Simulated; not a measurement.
# Electron bands of YAlSi, by element

YAlSi, orthorhombic, space group Cmcm (No. 63), a = 3.995 Å, b = 10.298 Å and c = 5.708 Å. An LDA calculation by the program (a plane-wave cutoff of 420 eV and 10 × 10 × 8 k-points). The size of the dots shows how much of each state lies on each element, as shares of the weight projected on atoms.

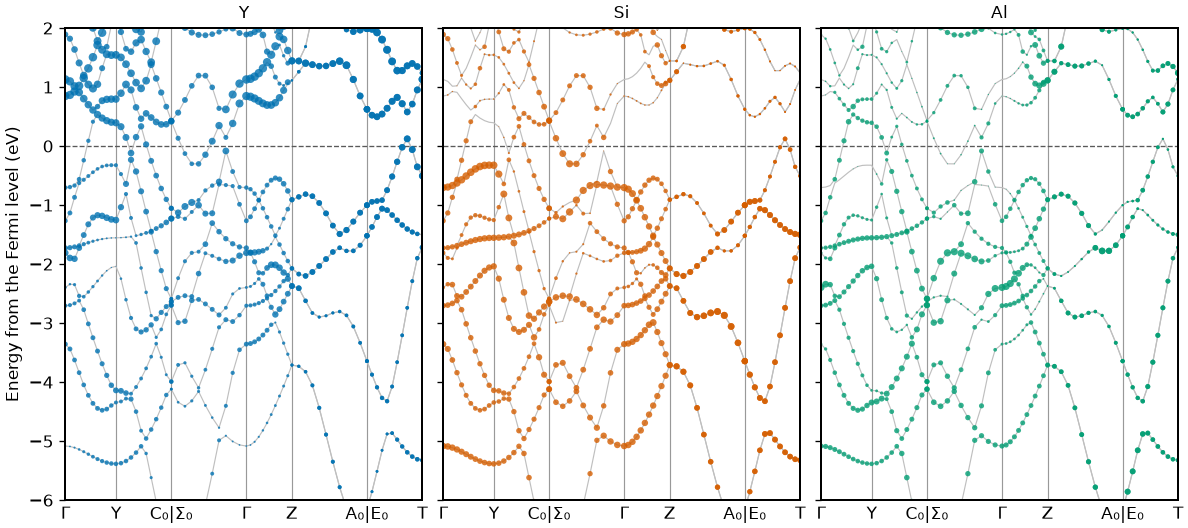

Within 0.3 eV of the Fermi level the states on these lines have 53 % of their weight on Y, 30 % on Si and 18 % on Al.

Run time: 11 s on 8 threads of Arm Neoverse V2, shared host (SCF, bands and DOS, LDA, YAlSi, 6 atoms, k-mesh 10×10×8, cutoff 420 eV, dense mesh 16×16×10).
